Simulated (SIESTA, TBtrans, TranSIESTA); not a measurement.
# Green-function transport: 1,7-heptanediamine between two Au chains, part 3 of 5

The experiment to be met: break-junction conductances of alkanediamines with 2 to 8 carbon atoms on gold decay with β = 0.91 ± 0.03 per methylene group (Single-molecule circuits with well-defined molecular conductance (2006), arXiv cond-mat/0603281). Aim: the current through 1,7-heptanediamine between two Au chains as the bias grows, with the potential solved under bias. The current runs along the third cell vector; the first and last atoms are layers of the leads.

SIESTA 5.4.2, TranSIESTA 5.4.2 and TBtrans 5.4.2; PBE, numerical atomic orbitals (DZP), PseudoDojo norm-conserving files converted to PSML; Green functions with half-infinite leads (the session's first sound run).

So far, transmission at the Fermi level: step 4 (transmission at zero bias) 7.5e-5. Also open channels of the lead: step 4 1.000.

### 5. Self-consistent junction under bias, case first run, bias 0.2 V

This step: PBE, numerical atomic orbitals (DZP), PseudoDojo norm-conserving files converted to PSML; open system by non-equilibrium Green functions (TranSIESTA 5.4.2).

The lower lead's level is set to +0.1 eV and the upper one's to -0.1 eV. The run starts from the density of the voltage before, since a large jump in bias often fails to converge.

Contents of DEV.fdf:

```
SystemLabel DEV
NumberOfAtoms 37
NumberOfSpecies 4
%block ChemicalSpeciesLabel
  1 79 Au
  2 1 H
  3 7 N
  4 6 C
%endblock ChemicalSpeciesLabel
LatticeConstant 1.0 Ang
%block LatticeVectors
  10.609207 0.000000 0.000000
  0.000000 10.901549 0.000000
  0.000000 0.000000 36.694415
%endblock LatticeVectors
AtomicCoordinatesFormat Ang
%block AtomicCoordinatesAndAtomicSpecies
  5.304603 5.450774 1.300000 1
  5.304603 5.450774 3.900000 1
  5.304603 5.450774 6.500000 1
  5.304603 5.450774 9.100000 1
  5.304603 5.450774 11.700000 1
  6.297013 4.248689 12.539692 2
  4.991410 3.711702 13.356658 2
  5.729062 4.414882 13.369390 3
  7.012154 3.250004 14.544499 2
  7.357228 4.985526 14.547891 2
  6.551450 4.243836 14.561093 4
  5.702728 4.412083 15.820213 4
  5.234779 5.404705 15.822530 2
  4.891596 3.672938 15.824030 2
  7.359207 4.984150 17.084077 2
  6.549040 4.244782 17.084078 4
  7.016552 3.252577 17.084200 2
  4.892454 3.673131 18.347207 2
  5.702703 4.412372 18.347208 4
  5.235272 5.404585 18.347208 2
  7.016552 3.252575 19.610214 2
  6.549038 4.244781 19.610337 4
  7.359205 4.984149 19.610341 2
  4.891596 3.672930 20.870384 2
  5.234773 5.404698 20.871885 2
  5.702725 4.412078 20.874202 4
  6.551446 4.243832 22.133323 4
  7.357225 4.985522 22.146523 2
  7.012150 3.250000 22.149919 2
  5.729059 4.414881 23.325025 3
  4.991403 3.711704 23.337756 2
  6.297008 4.248685 24.154724 2
  5.304603 5.450774 24.994415 1
  5.304603 5.450774 27.594415 1
  5.304603 5.450774 30.194415 1
  5.304603 5.450774 32.794415 1
  5.304603 5.450774 35.394415 1
%endblock AtomicCoordinatesAndAtomicSpecies
XC.Functional GGA
XC.Authors PBE
PAO.BasisSize DZP
PAO.EnergyShift 0.01 Ry
PAO.SplitNorm 0.15
Mesh.Cutoff 300 Ry
ElectronicTemperature 300 K
Spin non-polarized
MaxSCFIterations 120
SCF.MustConverge true
SCF.DM.Tolerance 0.002
SCF.H.Tolerance 0.03 eV
TS.SCF.DM.Tolerance 0.0001
TS.SCF.H.Tolerance 3.675e-04 Ry
SCF.Mixer.Method Pulay
SCF.Mixer.Weight 0.1
SCF.Mixer.History 4
WriteMullikenPop 1
%block kgrid.MonkhorstPack
  1 0 0 0.0
  0 1 0 0.0
  0 0 5 0.0
%endblock kgrid.MonkhorstPack
%block TS.Elecs
  Left
  Right
%endblock TS.Elecs
%block TS.Elec.Left
  HS ELEC.TSHS
  DM-init bulk
  chemical-potential Left
  semi-inf-direction -A3
  electrode-position 1
  bulk true
  Eta 0.0001 eV
  Out-of-core true
  tbt.Out-of-core false
%endblock TS.Elec.Left
%block TS.Elec.Right
  HS ELEC.TSHS
  DM-init bulk
  chemical-potential Right
  semi-inf-direction +A3
  electrode-position end -1
  bulk true
  Eta 0.0001 eV
  Out-of-core true
  tbt.Out-of-core false
%endblock TS.Elec.Right
%block TS.ChemPots
  Left
  Right
%endblock TS.ChemPots
%block TS.ChemPot.Left
  mu V/2
  contour.eq
    begin
      C-Left
      T-Left
    end
%endblock TS.ChemPot.Left
%block TS.Contour.C-Left
  part circle
  from -130.0 eV + V/2 to -10 kT + V/2
  points 40
  method g-legendre
%endblock TS.Contour.C-Left
%block TS.Contour.T-Left
  part tail
  from prev to inf
  points 10
  method g-fermi
%endblock TS.Contour.T-Left
%block TS.ChemPot.Right
  mu -V/2
  contour.eq
    begin
      C-Right
      T-Right
    end
%endblock TS.ChemPot.Right
%block TS.Contour.C-Right
  part circle
  from -130.0 eV - V/2 to -10 kT - V/2
  points 40
  method g-legendre
%endblock TS.Contour.C-Right
%block TS.Contour.T-Right
  part tail
  from prev to inf
  points 10
  method g-fermi
%endblock TS.Contour.T-Right
TS.Elecs.Neglect.Principal true
TS.Contours.Eq.Pole 2.5 eV
%block TS.Contours.nEq
  neq
%endblock TS.Contours.nEq
%block TS.Contour.nEq.neq
  part line
  from -|V|/2 - 5 kT to |V|/2 + 5 kT
  delta 0.02 eV
  method mid-rule
%endblock TS.Contour.nEq.neq
SaveElectrostaticPotential true
DM.UseSaveDM true
SolutionMethod transiesta
TS.Voltage 0.2 eV
TS.SCF.dQ.Converge false
TS.Contours.nEq.Eta 0.005 eV
```

Run with:

```bash
OMP_NUM_THREADS=1 mpirun -n 4 siesta DEV.fdf > main.scf0.2.out
```

The program printed:

```text
[set-up: chosen lines alone; mixer, timer, moment and ruler lines and repeats of a warning are left out throughout]
                           *  WELCOME TO SIESTA  *
reinit: Reading from file DEV.fdf
reinit: System Label: DEV
Semicore shell(s) with  8 electrons included in the valence for Au
# WARNING: This information might be incomplete!
siesta: System type = chain
initatomlists: Number of atoms, orbitals, and projectors:     37   397   412
redata: Spin configuration                          = none
redata: Mesh Cutoff                                 =   300.0000 Ry
redata: Max. number of SCF Iter                     =      120
Total number of electrons:   246.000000
siesta: k-grid: Number of k-points = 3
ts: Voltage                                         =    0.2000 Volts
ts: Electronic temperature                          =  300.000000 K
ts: Solution method                                 =    BTD
ts:           >> Electrodes <<
ts: >> Left
ts:   Semi-infinite direction for electrode         = negative wrt. E3
ts:   Chemical shift                                =    0.100000 eV
ts:   Electronic temperature                        =  300.000000 K
ts:   Bulk H, S in electrode region                 =    T
ts: >> Right
ts:   Semi-infinite direction for electrode         = positive wrt. E3
ts:   Chemical shift                                =   -0.100000 eV
ts:   Electronic temperature                        =  300.000000 K
ts:   Bulk H, S in electrode region                 =    T
ts:            >> Residual contour <<
ts:    Number of poles                              =   16
ts:    Number of poles                              =   16
ts:          >> Equilibrium contour <<
ts:         >> non-Equilibrium contour <<
 Left principal cell is perfect!
 Right principal cell is perfect!
Attempting to read DM, EDM from TSDE file... Succeeded...
                     *  WELCOME TO TRANSIESTA  *
InitMesh: MESH = 120 x 120 x 384 = 5529600
InitMesh: Mesh cutoff (required, used) =   300.000   302.667 Ry
[...]
transiesta: Charge distribution, target =    246.00000
Total charge                  [Q]  :    245.80366
Device                        [D]  :    131.41861
Left                          [E1] :    56.55665
Left                 / device [C1] :     0.41420
Right                         [E2] :    56.55665
Right                / device [C2] :     0.41420
Other                         [O]  :      0.44335
Excess charge                [dQ]  : -1.96340E-01
ts-q:         D        E1        C1        E2        C2         dQ
ts-q:   131.412    56.557     0.414    56.557     0.416 -0.201E+00
[...]
iscf     Eharris(eV)        E_KS(eV)     FreeEng(eV)     dDmax    Ef(eV) dHmax(eV)
ts-scf:    1   -49678.163603   -49678.246316   -49678.246316  0.031293 -5.095359  0.653804
ts-q:   131.424    56.557     0.414    56.557     0.414 -0.191E+00
ts-scf:    2   -49678.380902   -49678.319924   -49678.319924  0.030392 -5.095359  0.113853
ts-q:   131.420    56.557     0.414    56.557     0.414 -0.195E+00
ts-scf:    3   -49678.275217   -49678.299243   -49678.299243  0.002763 -5.095359  0.028214
ts-q:   131.418    56.557     0.414    56.557     0.414 -0.197E+00
ts-scf:    4   -49678.280640   -49678.290580   -49678.290580  0.000999 -5.095359  0.010396
ts-q:   131.419    56.557     0.414    56.557     0.414 -0.196E+00
ts-scf:    5   -49678.302899   -49678.296365   -49678.296365  0.000799 -5.095359  0.005627
ts-q:   131.419    56.557     0.414    56.557     0.414 -0.196E+00
ts-scf:    6   -49678.292445   -49678.294539   -49678.294539  0.000142 -5.095359  0.002664
ts-q:   131.419    56.557     0.414    56.557     0.414 -0.196E+00
ts-scf:    7   -49678.295090   -49678.294809   -49678.294809  0.000229 -5.095359  0.000811
ts-q:   131.419    56.557     0.414    56.557     0.414 -0.196E+00
ts-scf:    8   -49678.294762   -49678.294788   -49678.294788  0.000013 -5.095359  0.000551
SCF Convergence by DM+H criterion
max |DM_out - DM_in|         :     0.0000134123
max |H_out - H_in|      (eV) :     0.0005509585
     Q(TS) - Q(dev)          :    -0.1961546436
SCF cycle converged after 8 iterations
[...]
siesta: E_KS(eV) =           -42285.7706
[...]
Max    3.319620    constrained
[...]
Max    3.319620    constrained
[...]
transiesta: Charge distribution, target =    246.00000
Total charge                  [Q]  :    245.80385
Device                        [D]  :    131.41879
Left                          [E1] :    56.55665
Left                 / device [C1] :     0.41408
Right                         [E2] :    56.55665
Right                / device [C2] :     0.41434
Other                         [O]  :      0.44335
Excess charge                [dQ]  : -1.96155E-01
[...]
siesta: Final energy (eV):
siesta:  Band Struct. =   -7310.545665
siesta:       Kinetic =   13104.082809
siesta:       Hartree =   36486.917580
siesta:         Edftu =       0.000000
siesta:       Eso     =       0.000000
siesta:    Ext. field =       0.000000
siesta:         Exch. =   -7376.693848
siesta:         Corr. =    -462.977931
siesta:     Bulk bias =       0.000000
siesta:   Exch.-corr. =   -7839.671778
siesta:  Ion-electron =  -87444.207494
siesta:       Ion-ion =    3407.108260
siesta:       Ekinion =       0.000000
siesta: D3 dispersion =       0.000000
siesta:         Total =  -42285.770623
ts:         E-dN  =       0.419234
ts:     Band Stru =   -3427.824482
ts:       Kinetic =    6116.283704
ts:      Ion-elec =  -87848.932553
ts:         Total =  -49678.294788
siesta:         Fermi =      -5.095359
[...]
WARNING: BASIS_ENTHALPY and BASIS_HARRIS_ENTHALPY files are deprecated. They will be removed in future releases.
[...]
dhscf: Vacuum level (max, mean) =    0.177208   -0.638234 eV
[...]
Job completed
Job completed
```

It took 29 s on 4 MPI ranks of Arm Neoverse N1, shared host; peak memory 1.4 GiB.

Electrostatic, mean over the points within 1.5 Å of the atoms' projections. Potential energy less that at 0 V, bias 0.2 V against z:

```csv
z (Å),"potential energy less that at 0 V, bias 0.2 V (eV)"
0,0.100
2,0.0966
4,0.0935
6,0.0914
8,0.0909
10,0.0898
12,0.0759
14,0.0543
16,0.0285
18,0.00417
20,-0.0201
22,-0.0451
24,-0.0689
26,-0.0863
28,-0.0901
30,-0.0911
32,-0.0928
34,-0.0959
36,-0.0993
```

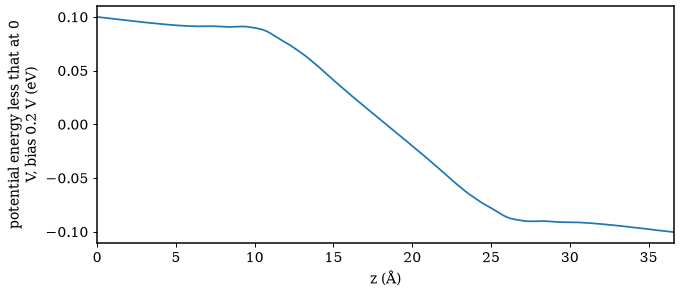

Potential energy less that at 0 V, bias 0.2 V against z.

The open region is not held to a fixed charge; it ends 0.20 electron under neutrality, which is much: levels can be shifted.

### 6. Transmission and current under bias, case first run, bias 0.2 V

This step: PBE, numerical atomic orbitals (DZP), PseudoDojo norm-conserving files converted to PSML; open system by non-equilibrium Green functions (TBtrans 5.4.2).

The transmission is formed anew from the Hamiltonian under bias, and the current is its integral weighted by the difference of the leads' Fermi functions.

Contents of TBT.fdf:

```
TS.Voltage 0.2 eV
%block TBT.k
  1 0 0 0.0
  0 1 0 0.0
  0 0 1 0.0
%endblock TBT.k
%block TBT.Contour.line
  from -2.0125 eV to 2.0125 eV
  delta 0.025 eV
  method mid-rule
%endblock TBT.Contour.line
TBT.T.Bulk true
TBT.DOS.Gf true
TBT.T.Eig 3
TBT.Elecs.Eta 0.0001 eV
TBT.DOS.A true
TBT.Current.Orb true
%include DEV.fdf
```

Run with:

```bash
OMP_NUM_THREADS=1 mpirun -n 4 tbtrans TBT.fdf > main.tbt0.2.out
```

The program printed:

```text
[set-up: chosen lines alone; mixer, timer, moment and ruler lines and repeats of a warning are left out throughout]
                           *  WELCOME TO TBtrans  *
reinit: Reading from file TBT.fdf
reinit: System Label: DEV
tbt: Number of transport k-points = 1
tbt: Electronic temperature (reference)             =  300.0000 K
tbt: Voltage                                        =    0.2000 Volts
tbt:           >> Electrodes <<
tbt: >> Left
tbt:   Chemical shift                               =    0.100000 eV
tbt:   Electronic temperature                       =  300.000000 K
tbt:   Electrode self-energy imaginary Eta          =  0.1000E-03 eV
tbt: >> Right
tbt:   Chemical shift                               =   -0.100000 eV
tbt:   Electronic temperature                       =  300.000000 K
tbt:   Electrode self-energy imaginary Eta          =  0.1000E-03 eV
ts:              >> TBtrans contour <<
 Left principal cell is perfect!
 Right principal cell is perfect!
Region (31): [A]-device
  [ 4 -- 34 ]
  [ 1 -- 3 ]
  [ 4 -- 5 ]
  [ 35 -- 37 ]
  [ 33 -- 34 ]
Region (5): [TRI] device region
tbt: [memory] sum of electrode and sparse: 2.434 MB
tbt: Estimated file size of DEV.TBT.nc: 25.601 MB
[...]
Currents (ensure entire Fermi function window):
Left -> Right, V [V] / I [A]: 0.200000     V / 0.542584E-09 A
Left -> Right, V [V] / P [W]: 0.200000     V / -.569745E-10 W
```

Elapsed: 3.3 s, on 4 MPI ranks; peak memory 0.24 GiB.

Numbers from this step:

```yaml
transmission_at_the_fermi_level: 6.66e-5
current: 1.09e-9 A, both spins
```

One spin; bias 0.2 V. Transmission against energy, zero at the mean Fermi level:

```csv
energy (eV),transmission
-2.0000,0.00830
-1.9250,0.0103
-1.7500,0.00423
-1.5000,0.00107
-1.2500,5.0e-4
-1.0000,2.9e-4
-0.7500,1.9e-4
-0.5000,1.4e-4
-0.2500,9.1e-5
0.0000,6.7e-5
0.2500,5.2e-5
0.5000,3.7e-5
0.7500,2.6e-5
1.0000,2.0e-5
1.2500,1.5e-5
1.5000,1.2e-5
1.7500,1.0e-5
2.0000,8.2e-6
```

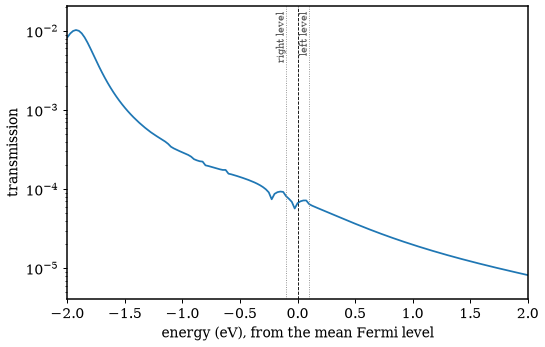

Transmission, plotted against energy.

The current is 1.09 nA for both spins, so I/V is 7.0e-5 G0. TBtrans prints one spin, half of that. By hand: Landauer's sum over the window from -0.1 to 0.1 eV: T at five even points is 8.2e-5, 6.9e-5, 6.7e-5, 7.2e-5, 6.5e-5, Simpson's rule gives a mean of 7.0e-5, and I ≈ 77.48 µS × 7.0e-5 × 0.2 V = 1.09 nA, with sharp Fermi edges.

### 7. The open system under bias, case first run, bias 0.4 V

This step: PBE, numerical atomic orbitals (DZP), PseudoDojo norm-conserving files converted to PSML; open system by non-equilibrium Green functions (TranSIESTA 5.4.2).

The bias moves on to 0.4 V from the last converged density.

Edit DEV.fdf of step 5 so:

```diff
@@ -162,3 +162,3 @@
 SolutionMethod transiesta
-TS.Voltage 0.2 eV
+TS.Voltage 0.4 eV
 TS.SCF.dQ.Converge false
```

Run with:

```bash
OMP_NUM_THREADS=1 mpirun -n 4 siesta DEV.fdf > main.scf0.4.out
```

The program printed:

```text
[...]
initatomlists: Number of atoms, orbitals, and projectors:     37   397   412
siesta: k-grid: Number of k-points = 3
ts: Voltage                                         =    0.4000 Volts
Attempting to read DM, EDM from TSDE file... Succeeded...
InitMesh: MESH = 120 x 120 x 384 = 5529600
[...]
iscf     Eharris(eV)        E_KS(eV)     FreeEng(eV)     dDmax    Ef(eV) dHmax(eV)
[...]
ts-scf:    5   -49678.301728   -49678.295006   -49678.295006  0.000816 -5.095359  0.005908
ts-q:   131.419    56.557     0.414    56.557     0.414 -0.196E+00
[...]
ts-q:   131.419    56.557     0.414    56.557     0.414 -0.196E+00
ts-scf:    8   -49678.293446   -49678.293473   -49678.293473  0.000020 -5.095359  0.000516
[...]
SCF Convergence by DM+H criterion
max |DM_out - DM_in|         :     0.0000203986
max |H_out - H_in|      (eV) :     0.0005163990
     Q(TS) - Q(dev)          :    -0.1960771973
SCF cycle converged after 8 iterations
Total charge                  [Q]  :    245.80392
Excess charge                [dQ]  : -1.96077E-01
siesta:         Total =  -42285.769309
siesta:         Fermi =      -5.095359
dhscf: Vacuum level (max, mean) =    0.277209   -0.638146 eV
Job completed
```

Run time: 30 s. Hardware: 4 MPI ranks; peak memory 1.4 GiB.

Electrostatic, mean over the points within 1.5 Å of the atoms' projections. Table of potential energy less that at 0 V, bias 0.4 V by z:

```csv
z (Å),"potential energy less that at 0 V, bias 0.4 V (eV)"
0.0,0.200
2.5,0.192
5.0,0.184
7.5,0.182
10.0,0.179
12.5,0.142
15.0,0.0822
17.5,0.0201
20.0,-0.0403
22.5,-0.103
25.0,-0.156
27.5,-0.181
30.0,-0.183
32.5,-0.187
35.0,-0.195
```

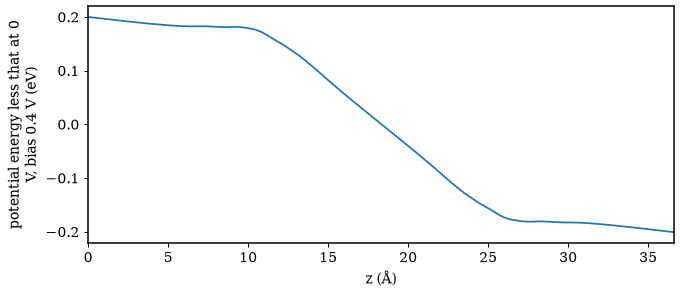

Potential energy less that at 0 V, bias 0.4 V against z.

The open region is not held to a fixed charge; it ends 0.20 electron under neutrality, which is much: levels can be shifted.

### 8. Transmission and current under bias, case first run, bias 0.4 V

This step: PBE, numerical atomic orbitals (DZP), PseudoDojo norm-conserving files converted to PSML; open system by non-equilibrium Green functions (TBtrans 5.4.2).

Edit TBT.fdf of step 6 so:

```diff
@@ -1,2 +1,2 @@
-TS.Voltage 0.2 eV
+TS.Voltage 0.4 eV
 %block TBT.k
```

Run with:

```bash
OMP_NUM_THREADS=1 mpirun -n 4 tbtrans TBT.fdf > main.tbt0.4.out
```

The program printed:

```text
[set-up: chosen lines alone; mixer, timer, moment and ruler lines and repeats of a warning are left out throughout]
                           *  WELCOME TO TBtrans  *
reinit: Reading from file TBT.fdf
reinit: System Label: DEV
tbt: Number of transport k-points = 1
tbt: Electronic temperature (reference)             =  300.0000 K
tbt: Voltage                                        =    0.4000 Volts
tbt:           >> Electrodes <<
tbt: >> Left
tbt:   Chemical shift                               =    0.200000 eV
tbt:   Electronic temperature                       =  300.000000 K
[...]
tbt:   Electronic temperature                       =  300.000000 K
tbt:   Electrode self-energy imaginary Eta          =  0.1000E-03 eV
ts:              >> TBtrans contour <<
 Left principal cell is perfect!
 Right principal cell is perfect!
Region (31): [A]-device
  [ 4 -- 34 ]
  [ 1 -- 3 ]
  [ 4 -- 5 ]
  [ 35 -- 37 ]
  [ 33 -- 34 ]
Region (5): [TRI] device region
tbt: [memory] sum of electrode and sparse: 2.434 MB
tbt: Estimated file size of DEV.TBT.nc: 25.601 MB
[...]
Currents (ensure entire Fermi function window):
Left -> Right, V [V] / I [A]: 0.400000     V / 0.111771E-08 A
Left -> Right, V [V] / P [W]: 0.400000     V / -.249911E-09 W
```

Run time: 3.3 s. Hardware: 4 MPI ranks; peak memory 0.25 GiB.

One spin; bias 0.4 V. Transmission against energy, zero at the mean Fermi level:

| energy (eV) | transmission |
| --- | --- |
| -2.000 | 0.00372 |
| -1.825 | 0.00560 |
| -1.800 | 0.00541 |
| -1.600 | 0.00188 |
| -1.400 | 7.9e-4 |
| -1.200 | 4.3e-4 |
| -1.000 | 3.0e-4 |
| -0.800 | 2.1e-4 |
| -0.600 | 1.6e-4 |
| -0.400 | 1.2e-4 |
| -0.200 | 9.8e-5 |
| 0.000 | 7.0e-5 |
| 0.200 | 5.6e-5 |
| 0.400 | 4.2e-5 |
| 0.600 | 3.2e-5 |
| 0.800 | 2.5e-5 |
| 1.000 | 2.0e-5 |
| 1.200 | 1.6e-5 |
| 1.400 | 1.3e-5 |
| 1.600 | 1.1e-5 |
| 1.800 | 9.6e-6 |
| 2.000 | 8.2e-6 |

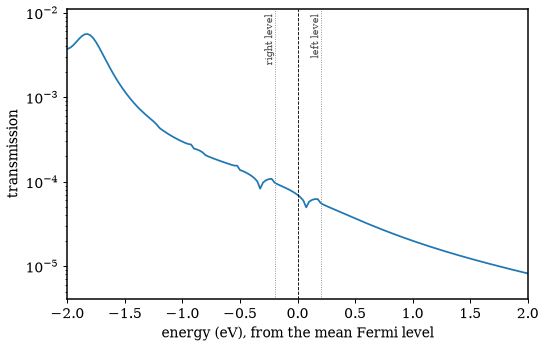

Transmission, plotted against energy.

The current is 2.24 nA for both spins, so I/V is 7.2e-5 G0. TBtrans prints one spin, half of that.

### 9. Self-consistent junction under bias, case first run, bias 0.6 V

This step: PBE, numerical atomic orbitals (DZP), PseudoDojo norm-conserving files converted to PSML; open system by non-equilibrium Green functions (TranSIESTA 5.4.2).

The bias moves on to 0.6 V from the last converged density.

Edit DEV.fdf of step 7 so:

```diff
@@ -162,3 +162,3 @@
 SolutionMethod transiesta
-TS.Voltage 0.4 eV
+TS.Voltage 0.6 eV
 TS.SCF.dQ.Converge false
```

Run with:

```bash
OMP_NUM_THREADS=1 mpirun -n 4 siesta DEV.fdf > main.scf0.6.out
```

The program printed:

```text
[...]
initatomlists: Number of atoms, orbitals, and projectors:     37   397   412
siesta: k-grid: Number of k-points = 3
ts: Voltage                                         =    0.6000 Volts
Attempting to read DM, EDM from TSDE file... Succeeded...
InitMesh: MESH = 120 x 120 x 384 = 5529600
[...]
iscf     Eharris(eV)        E_KS(eV)     FreeEng(eV)     dDmax    Ef(eV) dHmax(eV)
[...]
ts-scf:    5   -49678.299170   -49678.292344   -49678.292344  0.000834 -5.095359  0.006062
ts-q:   131.419    56.557     0.414    56.557     0.415 -0.196E+00
[...]
ts-q:   131.419    56.557     0.414    56.557     0.415 -0.196E+00
ts-scf:    8   -49678.290878   -49678.290892   -49678.290892  0.000035 -5.095359  0.000521
[...]
SCF Convergence by DM+H criterion
max |DM_out - DM_in|         :     0.0000347680
max |H_out - H_in|      (eV) :     0.0005212128
     Q(TS) - Q(dev)          :    -0.1960047376
SCF cycle converged after 8 iterations
Total charge                  [Q]  :    245.80400
Excess charge                [dQ]  : -1.96005E-01
siesta:         Total =  -42285.766728
siesta:         Fermi =      -5.095359
dhscf: Vacuum level (max, mean) =    0.377210   -0.638062 eV
Job completed
```

It took 30 s on 4 MPI ranks; peak memory 1.4 GiB.

Electrostatic, mean over the points within 1.5 Å of the atoms' projections. Potential energy less that at 0 V, bias 0.6 V against z:

| z (Å) | potential energy less that at 0 V, bias 0.6 V (eV) |
| --- | --- |
| 0 | 0.300 |
| 5 | 0.277 |
| 10 | 0.268 |
| 15 | 0.123 |
| 20 | -0.0605 |
| 25 | -0.234 |
| 30 | -0.274 |
| 35 | -0.293 |

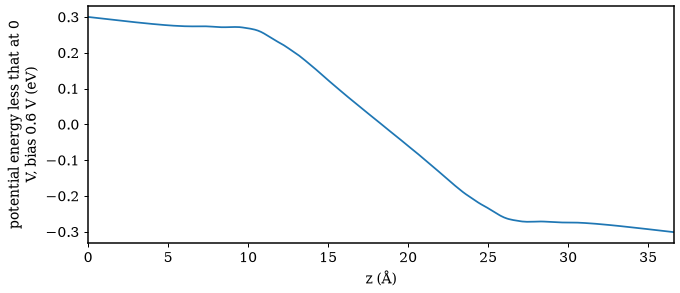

Potential energy less that at 0 V, bias 0.6 V, plotted against z.

The open region is not held to a fixed charge; it ends 0.20 electron under neutrality, which is much: levels can be shifted.

(Part 3 of 5 ends here.)

[Logs are printed without paths, hosts, clocks, repeated set-up lines and the standing remarks that a program may print on its own settings, such as how far it seeks lower states.]

[Hosts, paths, dates, database ids (printed as entryN), source tags and the programs' standing remarks are cut or masked in the printed files.]

[The hand estimate by Mott's formula is printed only where it lies within 25 % of the full integral.]
